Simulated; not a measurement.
**C: geometry relaxation (part 1 of 3)**

- system: C (slab, 16 atoms in the cell)
- method: DFT PBEsol, scalar-relativistic, plane waves, PAW, no spin polarisation

The structure derives from an entry of the Crystallography Open Database. The input holds or restrains some coordinates. Forces given for the steps count only the free coordinates. It belongs to a series of runs on one base structure; here: upper atoms moved at random (sigma 0.25 Å), then relaxed.

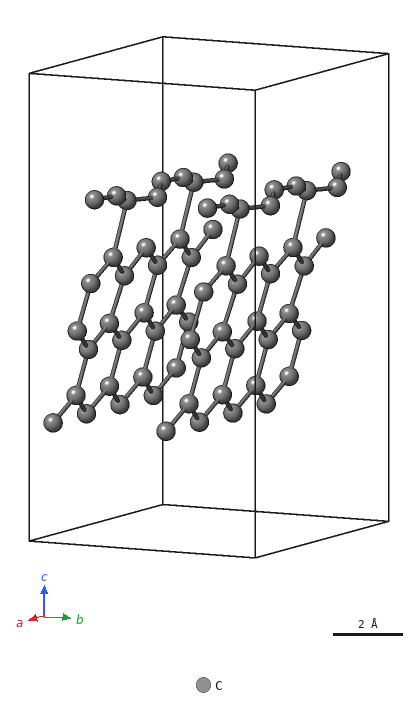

*The starting structure (ball-and-stick view of the 2 × 2 repeat of the cell, with the vacuum cut short, seen slightly off an axis). An atom can appear more than once, as a periodic image.*

Near neighbours in the periodic cell (some may lie outside the picture): C has 2 C at 1.09 to 1.50 Å; C has 3 C at 1.09 to 1.71 Å.

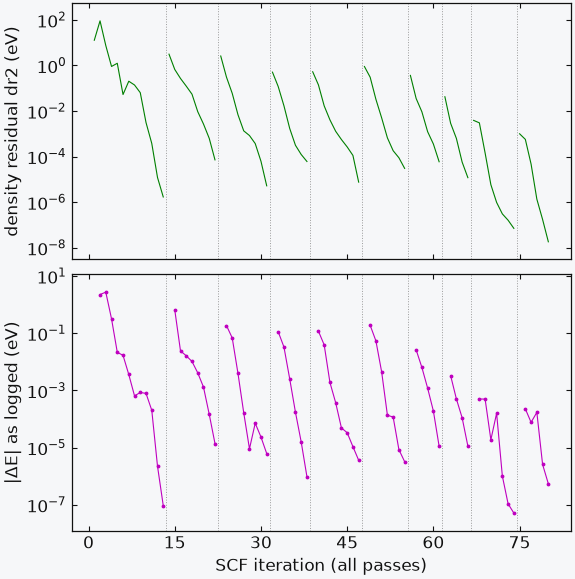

*Convergence of the self-consistent field: density residual dr2 and size of the energy change against the SCF iteration. The dotted lines part the SCF passes of the relaxation: geometry steps, rejected trials and re-solves on a re-selected basis.*

The 10 passes take 5 to 13 iterations each, 80 in all.

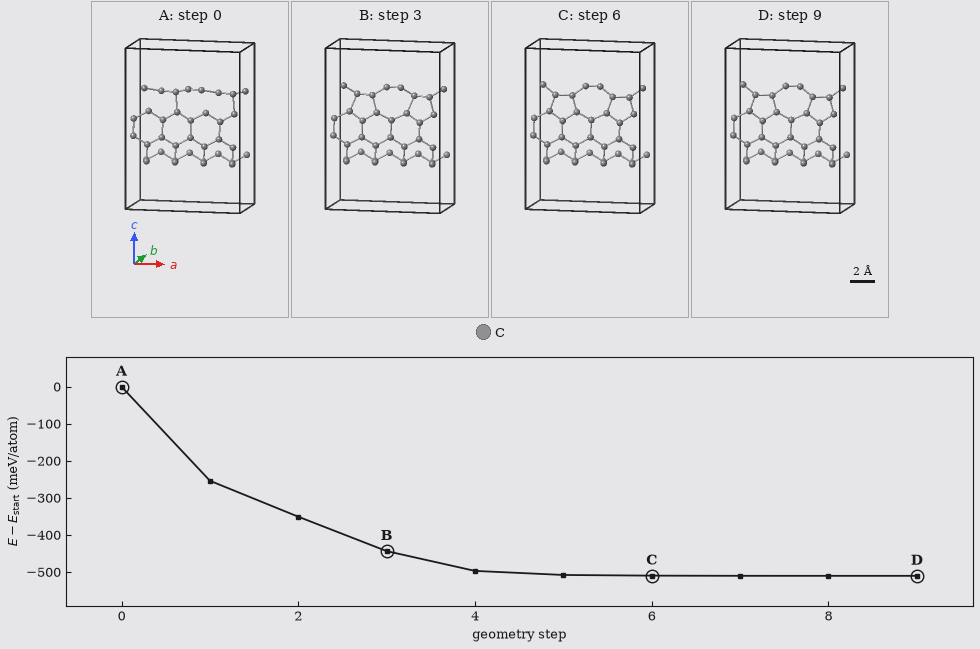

*Frames of the restrained relaxation (ball-and-stick view of the 2 × 1 repeat of the cell, with the vacuum cut short (origin shifted), seen slightly off an axis) above the curves, on which the letters mark them (the first geometry is step 0 here and step 1 in the log).*

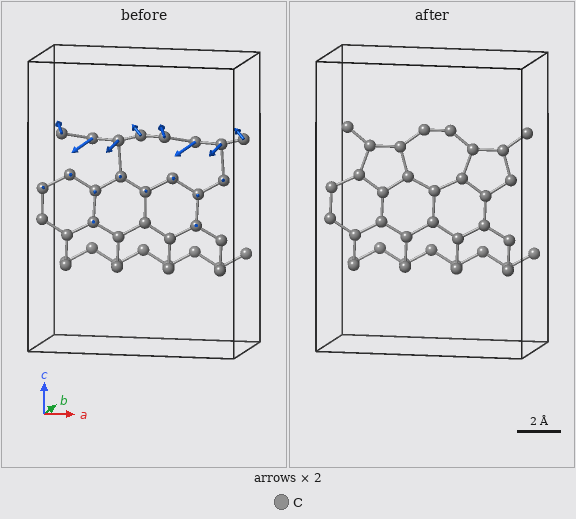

*Before (left) and after (right) the restrained relaxation, at one scale (ball-and-stick view of the 2 × 1 repeat of the cell, with the vacuum cut short (origin shifted), seen slightly off an axis). The blue arrows give the displacements, magnified 2 times.*

The atom that moves furthest is C15 (0.63 Å). The cell doesn't change. Among the contacts that change: C11–C15 2.038 → 1.468 Å, C14–C16 1.086 → 1.396 Å, C12–C14 1.712 → 1.468 Å, C8–C10 1.500 → 1.392 Å. New bonds form: C11–C15 (2.04 → 1.47 Å). Among the angles that change: C13–C16–C14 159.1° → 142.9°, C12–C14–C16 98.9° → 109.6°, C15–C14–C16 153.4° → 142.8°. After 9 geometry steps the energy has fallen by 510 meV per atom. The largest force component goes from 27 to 0.0079 eV/Å. (Atoms are counted from 1 in the order of the input.)

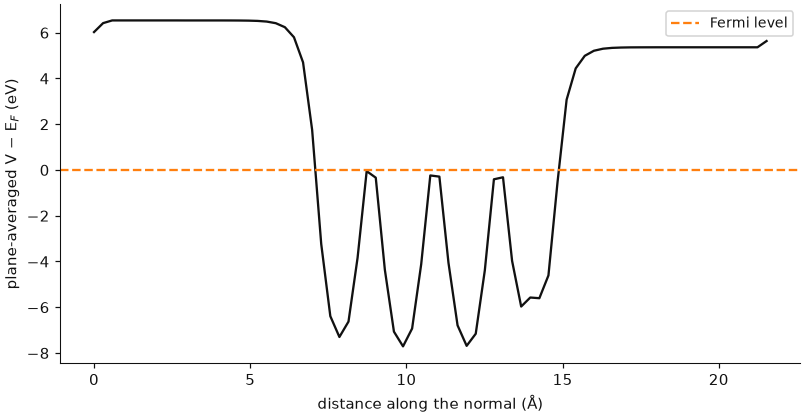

*Plane average of the electrostatic potential energy of an electron across the cell, from the Fermi level.*

The vacuum level lies 5.36 eV above the Fermi level on the upper side and 6.54 eV on the lower.

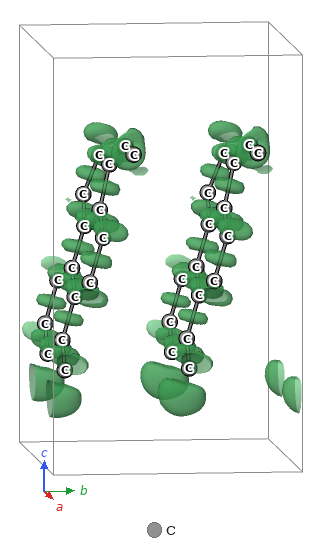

*Isosurface of the ELF at 0.85 (green), seen slightly off an axis. Only the valence region is drawn (cores and ρ < 0.01 e/Å³ removed). Sticks mark near contacts.*

Values along the shortest contacts: C–C (1.25 Å): the ELF peaks at about 0.85 between the atoms (inside overlapping PAW spheres, so only a guide); a double or triple bond. C–C (1.39 Å): the ELF peaks at about 0.95 between the atoms (localised, shared-pair bonding). The fields are those of the smooth PAW valence density.

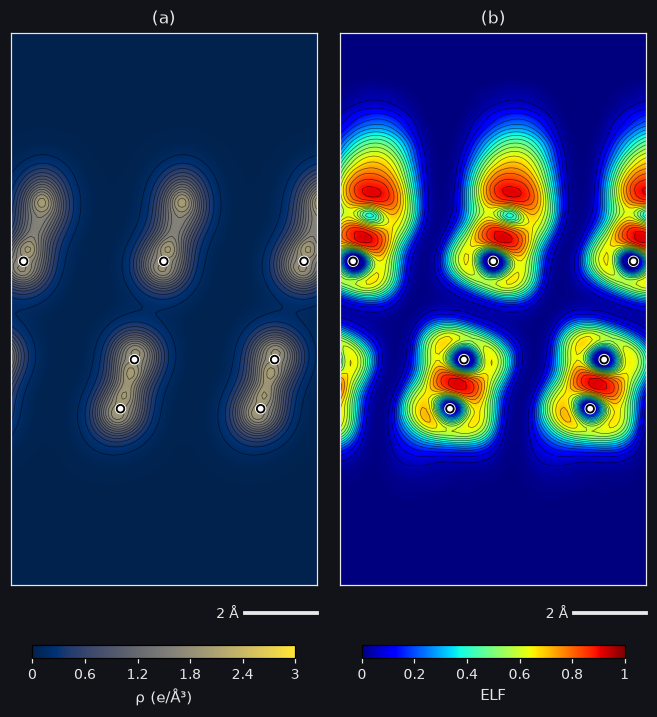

*(a) valence pseudo-density; (b) ELF on the (100) plane of the calculation cell, a cut from vacuum to vacuum. Circles mark the nuclei in the plane (C).*

Atoms in the plane: C. C–C (1.42 Å): ρ at the midpoint is about 2 e/Å³; the ELF peaks at about 0.90 between the atoms (localised, shared-pair bonding). The density dies away to nearly zero in the vacuum.

These pictures come from the run below.

### Input
```yaml
crystal:
  lattice:
    - [4.9176558843, 0.0, 0.0]
    - [0.6147192242, 3.8418053367, 0.0]
    - [0.0, 0.0, 21.8201621569]
  atoms:
    - { symbol: C, position: [0.3590254301, 0.1280047058, 0.3437188022] }
    - { symbol: C, position: [0.8590254301, 0.1280047058, 0.3437188022] }
    - { symbol: C, position: [0.6025809851, 0.1792174953, 0.3749800352] }
    - { symbol: C, position: [0.1025809851, 0.1792174953, 0.3749800352] }
    - { symbol: C, position: [0.5898286377, 0.2816158064, 0.4374858564] }
    - { symbol: C, position: [0.0898286377, 0.2816158064, 0.4374858564] }
    - { symbol: C, position: [0.8352399851, 0.3279450658, 0.4687155161] }
    - { symbol: C, position: [0.335932823, 0.3168049293, 0.4666596004] }
    - { symbol: C, position: [0.8129649732, 0.4337952547, 0.5331438951] }
    - { symbol: C, position: [0.3237718766, 0.4433500106, 0.5317001774] }
    - { symbol: C, position: [0.0644843723, 0.4816301921, 0.5633978333] }
    - { symbol: C, position: [0.5618636808, 0.4838128018, 0.5627048509] }
    - { symbol: C, position: [-0.0329505934, 0.5582442452, 0.6509472732] }
    - { symbol: C, position: [0.5145730852, 0.5781344165, 0.6389691875] }
    - { symbol: C, position: [0.2351871251, 0.6832807788, 0.637643339] }
    - { symbol: C, position: [0.7238963793, 0.6096152327, 0.6507234586] }
basis:
  ecutwfc: 420
kpoints:
  mp_grid: { grid: [6, 7, 1] }
hamiltonian:
  xc: pbesol
scf:
  occupations: { method: gaussian, width: 0.05 }
output:
  forces: true
  eigenvalues: true
  write_density: true
  write_potential: true
  elf: true
  volumetric_format: npy
relax:
  adjacent_minimum: "off"
  f_tol: 0.02
  max_steps: 90
  constraints: [{ sites: [0, 1, 2, 3, 4, 5] }]
efield:
  axis: 3
  dipole_correction: true
  ramp_width: 0.04
```

Launched with:
```bash
dft run input.yaml --threads 2 --pin off --max-ram 5120MiB --backend cpu --events-out ev --progress --plain --runs-dir out
```

### What the program printed
```
Engine: dft, x86_64-unknown-linux-gnu
Pseudopotentials: kind: paw
Pseudopotential: C, paw, valence charge 4, recommended cutoff 420 eV (normal), C.paw
Functional definition: PBEsol
  exchange = pbesol_x
  correlation = pbesol_c
Crystal: 16 atoms, lattice volume = 412.241 Å³
Basis set: ecut = 420 eV, 8093 PW (Γ), exchange–correlation on 72×54×300 points (8 copies of the dense FFT grid, shifted against one another)
Bands: 48, of which v1, the nominal top of the filled ones, is band 32 counted from 1 (31 counted from 0)
Symmetry: 1 space group operations
Space group: P1 (ITA 1), of the structure as read, at distance tolerance 7.4e-5 Å
k-points: 22 of 42 (time reversal used)
Non-local potential: C, projectors of the file, l = 0: 2, l = 1: 2, l = 2: 1
PAW form: soft (Blöchl's): semilocal exchange-correlation on the pseudo side does not see the compensation charge
PAW frozen core: C, regenerated for the run's functional, and the local potential with it (the file was generated under x = pbe(κ = 0.804, μ = 0.2195149727645171), c = pbe(β = 0.06672455060314922))
PAW one-centre angular grid: C, 110 points (default); XC on 64 Gauss nodes
Initial density: superposition of atomic densities (neutral atoms: chi_scale 0, normalization atom), corrected by the library's trained network
Initial wavefunctions: pseudopotential atomic-orbital guess
Functional: x = pbesol(κ = 0.804, μ = 0.12345679012345678), c = pbesol(β = 0.046)
SCF iter   1: F=—  HF=-3927.665143 eV  |F-HF|=—  |Δ(HF+E_count)|=         —  Δρ=1.62e-2  dr2=1.27e1  ethr=1.77e-3  p=0.405 e·Å  D=1.78e-1 V/Å  ΔV_dip=-3.88 eV  dr2_dipole=6.40e0  V_vac-E_F(+/−)=3.76/7.64 eV  ⟨swp⟩=12.9  Hψ=7327  notcnv=0  defer=114
efield: sawtooth ramp at fractional position 0.9773 (placed from the atoms, in the widest stretch of the axis that holds none; the zero of the levels goes with the place), width 0.0400; the density the first Hamiltonian is built on has a dipole p = 0.405 e·Å; the dipole correction subtracts the counter field D = 1.78e-1 V/Å, which shifts the + side's vacuum level by -3.88 eV against the − side's; the planar-averaged density in the ramp window peaks in size at 1.2e-4 e/Å³
preconditioner: auto → LDOS  [metal: Δε(μ)=0.031 eV  Ē_g=12.988 eV  σ=0.050 eV  W_gap=0.33  n_scr=54 (ndim 8)  ℏωp=14.6 eV  f_vac=0.560  D(μ)=5.37/eV (n_scr^D=20)  β→1.0]
SCF iter   2: F=—  HF=-3929.923169 eV  |F-HF|=—  |Δ(HF+E_count)|=    2.26e0  Δρ=4.70e-2  dr2=9.02e1  ethr=1.77e-3  p=-0.007 e·Å  D=-2.92e-3 V/Å  ΔV_dip=0.06 eV  dr2_dipole=4.27e1  V_vac-E_F(+/−)=6.40/6.34 eV  ⟨swp⟩=3.0  Hψ=2157  notcnv=0  defer=204  recentre
SCF iter   3: F=—  HF=-3927.182761 eV  |F-HF|=—  |Δ(HF+E_count)|=    2.74e0  Δρ=1.33e-2  dr2=7.46e0  ethr=1.77e-3  p=0.305 e·Å  D=1.34e-1 V/Å  ΔV_dip=-2.92 eV  dr2_dipole=3.63e0  V_vac-E_F(+/−)=4.24/7.15 eV  ⟨swp⟩=3.0  Hψ=2088  notcnv=0  defer=235
SCF iter   4: F=—  HF=-3926.863262 eV  |F-HF|=—  |Δ(HF+E_count)|=   3.19e-1  Δρ=5.48e-3  dr2=8.98e-1  ethr=1.77e-3  p=0.228 e·Å  D=1.00e-1 V/Å  ΔV_dip=-2.19 eV  dr2_dipole=4.32e-1  V_vac-E_F(+/−)=4.75/6.94 eV  ⟨swp⟩=1.5  Hψ=1223  notcnv=0  defer=221
SCF iter   5: F=—  HF=-3926.841641 eV  |F-HF|=—  |Δ(HF+E_count)|=   2.16e-2  Δρ=7.13e-3  dr2=1.24e0  ethr=1.40e-3  p=0.185 e·Å  D=8.13e-2 V/Å  ΔV_dip=-1.77 eV  dr2_dipole=5.08e-1  V_vac-E_F(+/−)=4.97/6.75 eV  ⟨swp⟩=1.0  Hψ=868  notcnv=0  defer=221
SCF iter   6: F=—  HF=-3926.824759 eV  |F-HF|=—  |Δ(HF+E_count)|=   1.69e-2  Δρ=2.20e-3  dr2=5.27e-2  ethr=1.40e-3  p=0.192 e·Å  D=8.41e-2 V/Å  ΔV_dip=-1.84 eV  dr2_dipole=2.44e-2  V_vac-E_F(+/−)=4.89/6.73 eV  ⟨swp⟩=1.0  Hψ=1017  notcnv=0  defer=221
SCF iter   7: F=—  HF=-3926.828373 eV  |F-HF|=—  |Δ(HF+E_count)|=   3.61e-3  Δρ=2.34e-3  dr2=2.02e-1  ethr=8.24e-5  p=0.189 e·Å  D=8.30e-2 V/Å  ΔV_dip=-1.81 eV  dr2_dipole=9.99e-2  V_vac-E_F(+/−)=4.88/6.69 eV  ⟨swp⟩=1.0  Hψ=873  notcnv=0  defer=221
SCF iter   8: F=—  HF=-3926.829020 eV  |F-HF|=—  |Δ(HF+E_count)|=   6.47e-4  Δρ=1.92e-3  dr2=1.38e-1  ethr=8.24e-5  p=0.185 e·Å  D=8.12e-2 V/Å  ΔV_dip=-1.77 eV  dr2_dipole=6.82e-2  V_vac-E_F(+/−)=4.89/6.66 eV  ⟨swp⟩=1.0  Hψ=854  notcnv=0  defer=221
SCF iter   9: F=—  HF=-3926.828173 eV  |F-HF|=—  |Δ(HF+E_count)|=   8.47e-4  Δρ=1.32e-3  dr2=6.35e-2  ethr=8.24e-5  p=0.180 e·Å  D=7.91e-2 V/Å  ΔV_dip=-1.73 eV  dr2_dipole=3.05e-2  V_vac-E_F(+/−)=4.90/6.63 eV  ⟨swp⟩=1.0  Hψ=835  notcnv=0  defer=221
SCF iter  10: F=—  HF=-3926.827382 eV  |F-HF|=—  |Δ(HF+E_count)|=   7.90e-4  Δρ=2.84e-4  dr2=3.10e-3  ethr=8.24e-5  p=0.176 e·Å  D=7.74e-2 V/Å  ΔV_dip=-1.69 eV  dr2_dipole=1.56e-3  V_vac-E_F(+/−)=4.92/6.61 eV  ⟨swp⟩=1.0  Hψ=835  notcnv=0  defer=221
SCF iter  11: F=—  HF=-3926.827179 eV  |F-HF|=—  |Δ(HF+E_count)|=   2.03e-4  Δρ=9.93e-5  dr2=3.76e-4  ethr=4.85e-6  p=0.175 e·Å  D=7.66e-2 V/Å  ΔV_dip=-1.67 eV  dr2_dipole=1.81e-4  V_vac-E_F(+/−)=4.92/6.59 eV  ⟨swp⟩=1.0  Hψ=905  notcnv=0  defer=221
SCF iter  12: F=—  HF=-3926.827177 eV  |F-HF|=—  |Δ(HF+E_count)|=   2.23e-6  Δρ=4.11e-5  dr2=1.20e-5  ethr=5.87e-7  p=0.174 e·Å  D=7.63e-2 V/Å  ΔV_dip=-1.66 eV  dr2_dipole=5.66e-7  V_vac-E_F(+/−)=4.92/6.59 eV  ⟨swp⟩=1.0  Hψ=835  notcnv=0  defer=221
SCF iter  13: F=-3926.827177 eV  HF=-3926.827177 eV  |F-HF|=6.10e-8  |Δ(HF+E_count)|=   9.36e-8  Δρ=1.56e-5  dr2=1.68e-6  ethr=1.56e-8  p=0.174 e·Å  D=7.62e-2 V/Å  ΔV_dip=-1.66 eV  dr2_dipole=1.86e-9  V_vac-E_F(+/−)=4.92/6.59 eV  ⟨swp⟩=28.2  Hψ=11323  notcnv=0
SCF 1 converged in 13 iterations: F = -3926.827177 eV  dr2 = 1.68e-6
  greatest PAW one-centre occupation: 0.850 electrons in one spin orbital (limit 2), on the C atom at site 15 (counted from 0), in its partial waves of l = 1
relax step   1: F+E_penalty+E_count = -3926.82717680 eV  Δ(F+E_penalty+E_count) = +0.000e0 eV  max|allowed force component| = 2.696e1 eV/Å  Δτ_max = 0.0000 Å  (13 SCF iters, dr2 threshold 1.00e-5 eV, accepted)
Initial density: handed on by an earlier stage of this run
Initial wavefunctions: those handed on with the density
```

Cost: the PBEsol relaxation behind this (16 atoms in its input) took 2.2 min (wall time) on 2 threads of Intel Xeon 6975P-C (Granite Rapids), with a peak memory of 0.81 GiB. The host was shared, and the program was a development build.
